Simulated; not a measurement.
# H₂Cl (doublet): the correlation ladder at distance Cl1–H2 along a hydrogen transfer = 1.320 Å, cc-pVDZ, part 2 of 2

Gaussian basis; cc-pVDZ, core rule «outside noble gas», up to 5 orbitals frozen. The steps go on from the part before.

**13. CASSCF and NEVPT2, 3 electrons in 3 orbitals**

File in.yaml:

```yaml
crystal:
  periodic: [false, false, false]
  atoms:
    - {symbol: Cl, position_ang: [0.000000, 0.000000, -1.211333]}
    - {symbol: H, position_ang: [0.000000, 0.000000, 0.108667]}
    - {symbol: H, position_ang: [0.000000, 0.000000, 1.102667]}
basis:
  gaussian: {orbitals: cc-pVDZ}
magnetization: {spin_polarized: false, initial_magnetization: 1}
correlation: {method: sc_nevpt2, electrons: outside_noble_gas, active_space: {window: {electrons: 3, orbitals: 3}}}
```

Command:

```
> dft run in.yaml --threads 1 --pin off --events-out ev --progress --plain --max-ram 3968MiB --backend cpu
```

The log of the run:

```text
Functional definition: HF
  name "HF"
  cite "Fock, Z. Phys. 61, 126 (1930) doi:10.1007/BF01340294"
  parent pbe
  exchange = exact_x
  correlation = 0
282 factors; integrals over basis functions are off by at most 1.2e-3 eV
mean field evaluation 1: about -12531.7824 eV, gradient 1.0e1 eV
mean field evaluation 2: about -12531.7941 eV, gradient 1.0e1 eV
mean field evaluation 4: about -12532.3816 eV, gradient 1.6e0 eV
mean field evaluation 8: about -12532.4261 eV, gradient 2.1e-1 eV
mean field evaluation 16: about -12526.2936 eV, gradient 2.7e1 eV
mean field evaluation 32: about -12526.2936 eV, gradient 2.7e1 eV
mean field -12532.42676293 eV, -460.5581887537 hartree, gradient 1.1e-6 eV, S^2 0.750000; 3 other end points of the search recorded, 0 dependent functions left out
reference -12532.42676293 eV, -460.5581887537 hartree; 10, 9 occupied and 18, 19 virtual orbitals, 282 factors
state -12532.97937635 eV, -460.5784969224 hartree
state -12532.97937635 eV, -460.5784969224 hartree; corrected -12536.81685027 eV, -460.7195214878 hartree
Total energy: -12536.81685027 eV, -460.7195214878 hartree
```

Wall time 0.39 s (1 thread of AMD EPYC 7R13, shared host).

From the report: 9 determinants; active occupations 1.97, 1.00, 0.03.

**14. CASSCF and MRCISD+Q, 9 electrons in 6 orbitals**

in.yaml, as its differences from that of step 13:

```diff
@@ -9,2 +9,2 @@
 magnetization: {spin_polarized: false, initial_magnetization: 1}
-correlation: {method: sc_nevpt2, electrons: outside_noble_gas, active_space: {window: {electrons: 3, orbitals: 3}}}
+correlation: {method: fic_mrcisd_q, electrons: outside_noble_gas, active_space: {window: {electrons: 9, orbitals: 6}, shells: [{species: Cl, l: s, shell: 3}, {species: Cl, l: p, shell: 3}, {species: H, l: s, shell: 1}]}}
```

Launched as before.

The log of the run, shortened:

```text
Functional definition: HF
  name "HF"
  cite "Fock, Z. Phys. 61, 126 (1930) doi:10.1007/BF01340294"
  parent pbe
[...]
479 factors; integrals over basis functions are off by at most 2.0e-7 eV
[...]
mean field -12532.42677189 eV, -460.5581890831 hartree, gradient 9.3e-6 eV, S^2 0.750000; 3 other end points of the search recorded, 0 dependent functions left out
reference -12532.42677189 eV, -460.5581890831 hartree; 10, 9 occupied and 18, 19 virtual orbitals, 479 factors
state -12533.03439365 eV, -460.5805187709 hartree
contracted CI cycle   1: correlation 0.00000000 eV, 0.0000000000 hartree, residual 1.76e1 eV
contracted CI cycle   2: correlation -3.97964064 eV, -0.1462490958 hartree, residual 2.87e0 eV
contracted CI cycle   3: correlation -4.09320274 eV, -0.1504224261 hartree, residual 5.79e-1 eV
contracted CI cycle   4: correlation -4.09824671 eV, -0.1506077886 hartree, residual 1.16e-1 eV
contracted CI cycle   5: correlation -4.09843169 eV, -0.1506145865 hartree, residual 2.20e-2 eV
contracted CI cycle   6: correlation -4.09843816 eV, -0.1506148245 hartree, residual 4.19e-3 eV
contracted CI cycle   7: correlation -4.09843841 eV, -0.1506148335 hartree, residual 8.34e-4 eV
state -12533.03439365 eV, -460.5805187709 hartree; corrected -12537.36882690 eV, -460.7398062549 hartree
Total energy: -12537.36882690 eV, -460.7398062549 hartree
Checks for a lower state left out: starts, orbital_swaps
```

Run time: 0.63 s. Hardware: 1 thread of AMD EPYC 7R13, shared host.

From the report: 32 determinants; active occupations 2.00, 2.00, 2.00, 1.97, 1.00, 0.03.

**15. CASSCF and NEVPT2, 9 electrons in 6 orbitals**

File in.yaml:

```yaml
crystal:
  periodic: [false, false, false]
  atoms:
    - {symbol: Cl, position_ang: [0.000000, 0.000000, -1.211333]}
    - {symbol: H, position_ang: [0.000000, 0.000000, 0.108667]}
    - {symbol: H, position_ang: [0.000000, 0.000000, 1.102667]}
basis:
  gaussian: {orbitals: cc-pVDZ}
magnetization: {spin_polarized: false, initial_magnetization: 1}
correlation: {method: sc_nevpt2, electrons: outside_noble_gas, active_space: {window: {electrons: 9, orbitals: 6}, shells: [{species: Cl, l: s, shell: 3}, {species: Cl, l: p, shell: 3}, {species: H, l: s, shell: 1}]}}
```

The command is unchanged.

The log of the run:

```text
Functional definition: HF
  name "HF"
  cite "Fock, Z. Phys. 61, 126 (1930) doi:10.1007/BF01340294"
  parent pbe
  exchange = exact_x
  correlation = 0
479 factors; integrals over basis functions are off by at most 2.0e-7 eV
mean field evaluation 1: about -12531.7850 eV, gradient 9.9e0 eV
mean field evaluation 2: about -12531.7920 eV, gradient 1.0e1 eV
mean field evaluation 4: about -12532.3817 eV, gradient 1.6e0 eV
mean field evaluation 8: about -12532.4262 eV, gradient 2.1e-1 eV
mean field evaluation 16: about -12529.3409 eV, gradient 2.4e0 eV
mean field evaluation 32: about -12529.3719 eV, gradient 1.9e-5 eV
mean field -12532.42677189 eV, -460.5581890831 hartree, gradient 9.3e-6 eV, S^2 0.750000; 3 other end points of the search recorded, 0 dependent functions left out
reference -12532.42677189 eV, -460.5581890831 hartree; 10, 9 occupied and 18, 19 virtual orbitals, 479 factors
state -12533.03439365 eV, -460.5805187709 hartree
state -12533.03439365 eV, -460.5805187709 hartree; corrected -12536.45122899 eV, -460.7060851536 hartree
Total energy: -12536.45122899 eV, -460.7060851536 hartree
Checks for a lower state left out: starts, orbital_swaps
```

Run time: 0.33 s. Hardware: 1 thread of AMD EPYC 7R13, shared host.

From the report: 32 determinants; active occupations 2.00, 2.00, 2.00, 1.97, 1.00, 0.03.

**16. How many determinants matter**

Natural occupations of the CASSCF valence state about the gap (report; correlated orbitals 1 to 6): 2.000, 2.000, 1.999, 1.974, 1.001, 0.027. The count of effectively unpaired electrons, Σ n²(2 − n)², is 1.01; a single determinant of this spin has 1.

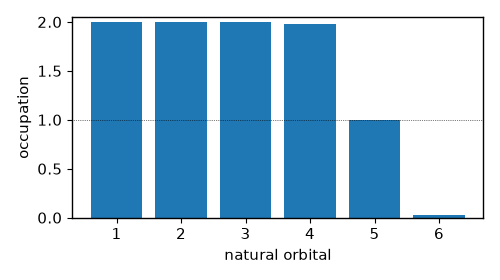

Natural occupations of the CASSCF valence state.

**17. Misses and costs**

The yardstick is UCCSDTQ, where the cluster series has nearly closed. Rows without a time come out of other runs: HF, MP2 and CCSD of CCSD(T), CCSDT of CCSDT(Q), CASSCF and MRCISD of the multireference runs. The times of RCCSD(T), UCCSD(T) include forces.

Differences are taken before rounding.

| method | energy from the lowest RHF (meV) | from UCCSDTQ (meV) | time |
| --- | --- | --- | --- |
| RHF | 0.0 | +4948.0 |  |
| UHF | -153.1 | +4794.9 |  |
| RMP2 | -4334.2 | +613.8 |  |
| UMP2 | -4330.6 | +617.3 |  |
| CISD | -4633.7 | +314.3 | 0.55 s |
| RCCSD | -4849.8 | +98.2 |  |
| UCCSD | -4854.2 | +93.8 |  |
| RCCSD(T) | -4930.5 | +17.4 | 0.91 s |
| UCCSD(T) | -4931.0 | +16.9 | 0.8 s |
| BCCD(T) | -4931.0 | +16.9 | 0.79 s |
| RCCSDT | -4939.8 | +8.2 |  |
| UCCSDT | -4940.2 | +7.8 |  |
| CISDTQ | -4940.2 | +7.8 | 4.1 s (GPU) |
| RCCSDT(Q) | -4947.6 | +0.4 | 4.3 s |
| UCCSDT(Q) | -4947.6 | +0.4 | 3.6 s |
| RCCSDTQ | -4947.9 | +0.1 | 9.5 s (GPU) |
| UCCSDTQ | -4948.0 | 0 | 8.5 s (GPU) |
| CASSCF pair | -552.6 | +4395.4 |  |
| NEVPT2 pair | -4390.1 | +557.9 | 0.39 s |
| MRCISD pair | -4698.4 | +249.6 |  |
| MRCISD+Q pair | -4941.8 | +6.2 | 0.54 s |
| CASSCF valence | -607.6 | +4340.3 |  |
| NEVPT2 valence | -4024.5 | +923.5 | 0.33 s |
| MRCISD valence | -4706.1 | +241.9 |  |
| MRCISD+Q valence | -4942.1 | +5.9 | 0.63 s |

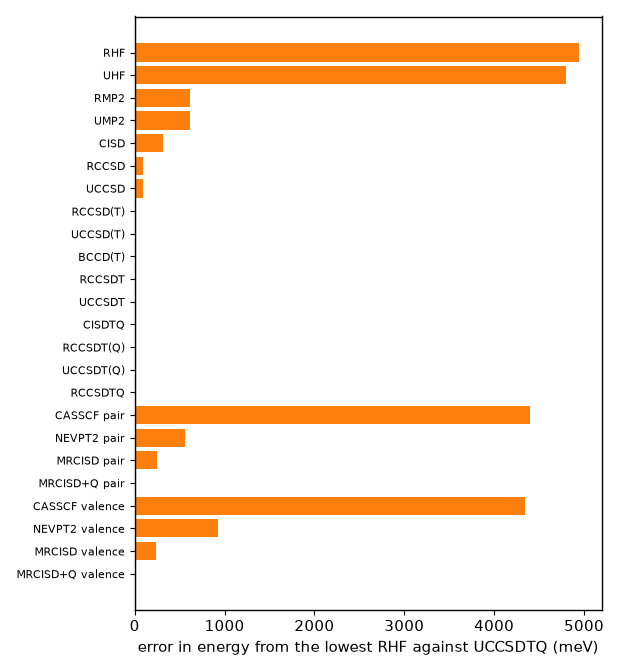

How far each level lands from UCCSDTQ.

Some runs used a GPU and others CPU threads alone; cost is compared among the CPU runs only.

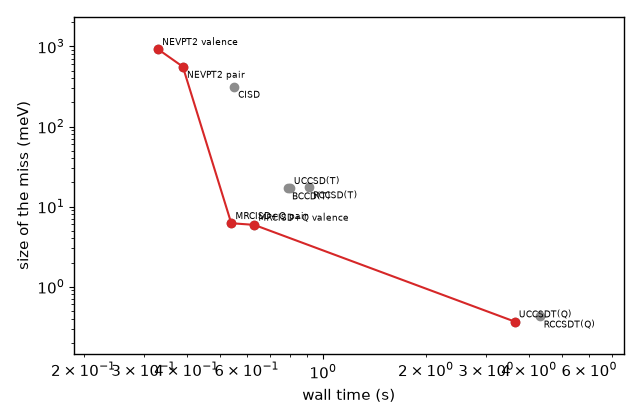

Accuracy for the time spent; red marks the levels that beat every quicker one drawn. Times are from a shared host. Runs this short are mostly start-up, so their order is noise.

**18. Outcome**

What follows sums up all 2 parts.

| quantity | value |
| --- | --- |
| UCCSDTQ below the RHF energy | -4.9480 eV |
| RMP2 from UCCSDTQ | +613.8 meV |
| UMP2 from UCCSDTQ | +617.3 meV |
| RCCSD from UCCSDTQ | +98.2 meV |
| RCCSD(T) from UCCSDTQ | +17.4 meV |
| UCCSD(T) from UCCSDTQ | +16.9 meV |
| RCCSDT(Q) from UCCSDTQ | +0.4 meV |
| UCCSDT(Q) from UCCSDTQ | +0.4 meV |
| NEVPT2 pair from UCCSDTQ | +557.9 meV |
| MRCISD+Q pair from UCCSDTQ | +6.2 meV |
| NEVPT2 valence from UCCSDTQ | +923.5 meV |
| levels within 1 kcal/mol (43 meV) | RCCSD(T), UCCSD(T), BCCD(T), RCCSDT, UCCSDT, CISDTQ, RCCSDT(Q), UCCSDT(Q), RCCSDTQ, MRCISD+Q pair, MRCISD+Q valence |
| T1 diagnostic | 0.023 |
| effectively unpaired electrons | 1.01 |

In words: RCCSD(T) lands +17.4 meV from the yardstick (0.4 % of the correlation energy). One determinant dominates. Of the multireference levels listed MRCISD+Q valence comes nearest in total energy (+5.9 meV), which doesn't show that its space is the better one. These misses are within one basis, not against nature; the frozen cores of restricted and unrestricted runs differ, which can shift their rows.
